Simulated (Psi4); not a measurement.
# UTPSSh/aug-cc-pVTZ run of NH (imidogen)

What is the vertical ionisation energy of NH (imidogen) at UTPSSh/aug-cc-pVTZ? 

The results are computed with Psi4 1.11.

**Experimental background.**

Q: What is the bond length?
A: The isotope-independent Born–Oppenheimer equilibrium distance is 103.606721 ± 0.000013 pm, derived from a Dunham analysis of rotational and ro-vibrational data for NH, ¹⁵NH, ND and ¹⁵ND [1].

Q: What are the rotational constants of ¹⁵ND?
A: Millimetre and submillimetre-wave spectroscopy of a discharge in ¹⁵N₂, D₂ and argon, in a cell cooled by liquid nitrogen, gives B₀ = 261083.4809 ± 0.0096 MHz and B₁ = 253597.797 ± 0.024 MHz, with 1σ statistical errors [1]. Zero-point motion places B₀ about 1.4 % below the equilibrium constant, as half the step from B₀ to B₁ shows.

Q: How large is the spin-spin splitting?
A: For ¹⁵ND in v = 0, the same spectra give the electron spin-spin parameter λ₀ = 27544.852 ± 0.022 MHz [1]; the zero-field splitting D is 2λ.

Q: What are the hyperfine constants?
A: In v = 0 of ¹⁵ND, the Fermi contact constants b_F are −26.519 ± 0.020 MHz for ¹⁵N and −10.062 ± 0.021 MHz for D, and the dipolar constants c are 95.154 ± 0.056 MHz and 14.236 ± 0.078 MHz [1]. The deuterium quadrupole coupling eQq is 0.271 ± 0.093 MHz [1], so its 1σ error is about a third of the value.

Q: Where does NH emit?
A: A peak at 336.0 nm in the optical emission of an Ar/H₂/N₂ hollow cathode discharge is attributed, with reference to earlier work, to the A ³Π–X ³Σ⁻ band [2]. It is the position of an emission band, not a vertical excitation energy.

Sources

[1] "The rotational spectrum of $^{15}$ND. Isotopic-independent Dunham-type analysis of the imidogen radical" (2018, arXiv:1811.02370)
[2] "Generation of Ammonia in a Pulsed Hollow Cathode Discharge Operated in an Ar/H2/N2 Gas Mixture Detected by Fourier Transform Infrared" (2024, doi:10.1021/acssuschemeng.4c08054)

The runs below aren't set against these values.

**1. Starting point**

NH: 2 atoms, total charge 0, spin state triplet. SMILES: `[NH]`. Geometry: the measured bond length.

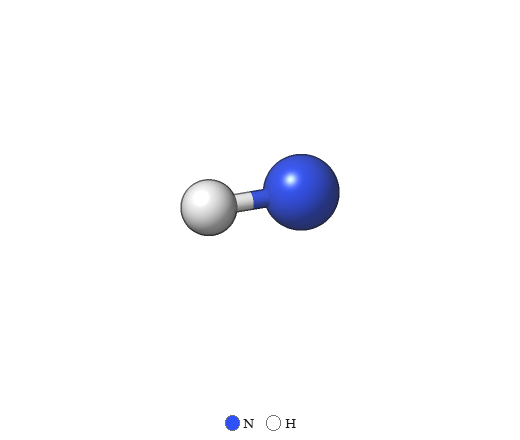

The structure, seen from a chosen angle (nitrogen blue, hydrogen white).

**2. Energy and gradient at UTPSSh/aug-cc-pVTZ**

The input, hn.json:

```json
{
  "schema_name": "qcschema_input",
  "schema_version": 1,
  "molecule": {
    "schema_name": "qcschema_molecule",
    "schema_version": 2,
    "symbols": ["N", "H"],
    "geometry": [0.0, 0.0, 0.0, 0.0, 0.0, 1.95815311],
    "molecular_charge": 0,
    "molecular_multiplicity": 3,
    "fix_symmetry": "c1",
    "fix_com": true,
    "fix_orientation": true
  },
  "driver": "gradient",
  "model": {
    "method": "tpssh",
    "basis": "aug-cc-pVTZ"
  },
  "keywords": {
    "reference": "uks",
    "puream": true,
    "e_convergence": 1e-09,
    "d_convergence": 1e-08,
    "scf_type": "pk",
    "dft_radial_points": 99,
    "dft_spherical_points": 590,
    "maxiter": 100
  }
}
```

On the command line:

```
psi4 --qcschema hn.json -n 1 --memory 1600MB
```

stdout:

```text
[...]
  Running in c1 symmetry.
[...]
  Nuclear repulsion =    3.574797069877748
[...]
  Multiplicity = 3
[...]
  Nalpha       = 5
  Nbeta        = 3
[...]
    Number of basis functions: 69
[...]
   @UKS iter   1:   -55.20916435893174   -4.67279e-01   4.41771e-03 DIIS/ADIIS
[...]
   @UKS iter   9:   -55.25057521253807   -7.04716e-11   7.38058e-09 DIIS
[...]
   @S^2 Observed:                2.006993935E+00
[...]
    Orbital Energies [Eh]
    ---------------------
    Alpha Occupied:
       1A    -14.331154     2A     -0.829058     3A     -0.386764
       4A     -0.323178     5A     -0.323178
    Alpha Virtual:
       6A     -0.012082     7A      0.073187     8A      0.073187
       9A      0.074664    10A      0.095350    11A      0.153771
      12A      0.190546    13A      0.190546    14A      0.312917
      15A      0.337949    16A      0.337949    17A      0.394663
      18A      0.444893    19A      0.444893    20A      0.593373
      21A      0.593373    22A      0.610108    23A      0.640765
      24A      0.787091    25A      0.787091    26A      0.807787
[...]
  @UKS Final Energy:   -55.25057521253807
   => Energetics <=
    Nuclear Repulsion Energy =              3.5747970698777483
    One-Electron Energy =                 -81.6458983558551097
    Two-Electron Energy =                  29.3234451987441140
    DFT Exchange-Correlation Energy =      -6.5029191253048202
    Empirical Dispersion Energy =           0.0000000000000000
    VV10 Nonlocal Energy =                  0.0000000000000000
    Total Energy =                        -55.2505752125380738
  UHF NO Occupations:
  HONO-2 :    3  A 1.9969287
  HONO-1 :    4  A 1.0000000
[...]
 Multipole Moments:
 ------------------------------------------------------------------------------------
     Multipole            Electronic (a.u.)      Nuclear  (a.u.)        Total (a.u.)
 ------------------------------------------------------------------------------------
 L = 1.  Multiply by 2.5417464519 to convert [e a0] to [Debye]
 Dipole X            :         -0.0000000            0.0000000           -0.0000000
 Dipole Y            :         -0.0000000            0.0000000           -0.0000000
 Dipole Z            :         -1.3568866            1.9581531            0.6012665
 Magnitude           :                                                    0.6012665
[...]
  -Total Gradient:
     Atom            X                  Y                   Z
    ------   -----------------  -----------------  -----------------
       1        0.000000000000    -0.000000000000     0.003088025068
       2        0.000000000000     0.000000000000    -0.003088073990
[...]
```

The result, in JSON:

```text
{
 "driver": "gradient",
 "model": {
  "method": "tpssh",
  "basis": "aug-cc-pVTZ"
 },
 "success": true,
 "return_result": [3.420526763880286e-14, -3.0035307784512688e-15, 0.0030880250682776833, 1.5855122041579434e-15, 8.5403200547808425e-16, -0.0030880739898259124],
 "properties": {
  "calcinfo_nbasis": 69,
  "calcinfo_nmo": 69,
  "calcinfo_nalpha": 5,
  "calcinfo_nbeta": 3,
  "calcinfo_natom": 2,
  "nuclear_repulsion_energy": 3.5747970698777483,
  "return_energy": -55.25057521253807,
  "return_gradient": [3.420526763880286e-14, -3.0035307784512688e-15, 0.0030880250682776833, 1.5855122041579434e-15, 8.5403200547808425e-16, -0.0030880739898259124],
  "scf_one_electron_energy": -81.64589835585511,
  "scf_two_electron_energy": 29.323445198744114,
  "scf_xc_energy": -6.50291912530482,
  "scf_dipole_moment": [-5.078533253692255e-16, -1.9552789947469073e-15, 0.6012664865885389],
  "scf_total_energy": -55.25057521253807,
  "scf_total_gradient": [3.420526763880286e-14, -3.0035307784512688e-15, 0.0030880250682776833, 1.5855122041579434e-15, 8.5403200547808425e-16, -0.0030880739898259124],
  "scf_iterations": 9
 }
}
```

Run time: 27 s. Hardware: 1 thread of Intel Xeon Platinum 8259CL at 2.50GHz (Skylake/Cascade Lake), shared host; peak memory 0.85 GiB.

**3. The doublet cation**

The input, calc.py:

```python
import psi4

psi4.set_memory('1600 MB')
psi4.set_num_threads(1)
psi4.set_output_file('hn.out', False)

mol = psi4.geometry("""
1 2
N      0.000000     0.000000     0.000000
H      0.000000     0.000000     1.036210
symmetry c1
""")

psi4.set_options({
    'reference': 'uks',
    'puream': True,
    'e_convergence': 1e-09,
    'd_convergence': 1e-08,
    'scf_type': 'pk',
    'dft_radial_points': 99,
    'dft_spherical_points': 590,
    'maxiter': 100,
})

E, wfn = psi4.gradient('tpssh/aug-cc-pVTZ', molecule=mol, return_wfn=True)
psi4.oeprop(wfn, 'MAYER_INDICES', 'DIPOLE', 'QUADRUPOLE')
print('gradient / Eh bohr^-1')
print(E.np.round(6))
print(f'energy = {wfn.energy():.10f} Eh')
```

On the command line:

```
python calc.py
```

hn.out, cut to the lines that bear on the results:

```text
[...]
  Running in c1 symmetry.
[...]
  Nuclear repulsion =    3.574797072687969
[...]
  Multiplicity = 2
[...]
  Nalpha       = 4
  Nbeta        = 3
[...]
    Number of basis functions: 69
[...]
   @UKS iter   1:   -54.73396815184073    7.91682e-03   2.16520e-03 ADIIS/DIIS
[...]
   @UKS iter   9:   -54.74729143066902   -1.74083e-12   1.14162e-09 DIIS
[...]
   @S^2 Observed:                7.531501589E-01
[...]
  @UKS Final Energy:   -54.74729143066902
   => Energetics <=
    Nuclear Repulsion Energy =              3.5747970726879688
    One-Electron Energy =                 -77.6868328591327071
    Two-Electron Energy =                  25.5193032504530919
    DFT Exchange-Correlation Energy =      -6.1545588946773790
    Empirical Dispersion Energy =           0.0000000000000000
    VV10 Nonlocal Energy =                  0.0000000000000000
    Total Energy =                        -54.7472914306690228
  UHF NO Occupations:
  HONO-2 :    2  A 1.9998907
  HONO-1 :    3  A 1.9985347
[...]
  -Total Gradient:
     Atom            X                  Y                   Z
    ------   -----------------  -----------------  -----------------
       1        0.000000000000    -0.000000000000     0.029106035830
       2        0.000000000000    -0.000000000000    -0.029105427233
[...]
 Multipole Moments:
 ------------------------------------------------------------------------------------
     Multipole            Electronic (a.u.)      Nuclear  (a.u.)        Total (a.u.)
 ------------------------------------------------------------------------------------
 L = 1.  Multiply by 2.5417464519 to convert [e a0] to [Debye]
 Dipole X            :          0.0000000            0.0000000            0.0000000
 Dipole Y            :          0.0000000            0.0000000            0.0000000
 Dipole Z            :         -0.1331272            0.9063969            0.7732697
 Magnitude           :                                                    0.7732697
 L = 2.  Multiply by 1.3450342976 to convert [e a0^2] to [Debye ang]
 Quadrupole XX       :         -3.3318547            0.0000000           -3.3318547
 Quadrupole XY       :          0.2421285            0.0000000            0.2421285
[...]
```

The script printed:

```text
gradient / Eh bohr^-1
[[ 0.       -0.        0.029106]
 [ 0.       -0.       -0.029105]]
energy = -54.7472914307 Eh
```

It took 26 s on 1 thread of Intel Xeon Platinum 8259CL at 2.50GHz (Skylake/Cascade Lake), shared host; peak memory 0.85 GiB.

**4. What came out**

Level: UTPSSh/aug-cc-pVTZ.

| quantity | value |
| --- | --- |
| triplet NH: total energy | -55.25058 Eh |
| triplet NH: dipole moment | 1.53 D |
| triplet NH: HOMO energy (highest over α and β) | -8.79 eV |
| triplet NH: LUMO energy (lowest over α and β) | -3.05 eV |
| triplet NH: ⟨S²⟩ | 2.007 |
| triplet NH: largest force on an atom | 0.159 eV/Å |
| doublet cation: total energy | -54.74729 Eh |
| doublet cation: HOMO energy (highest over α and β) | -21.59 eV |
| doublet cation: LUMO energy (lowest over α and β) | -18.56 eV |
| doublet cation: ⟨S²⟩ | 0.753 |
| doublet cation: largest force on an atom | 1.497 eV/Å |
| vertical ionisation energy (to the doublet cation) | 13.695 eV |

**Reading.** Removing an electron at fixed nuclei costs 13.70 eV (1321 kJ/mol).
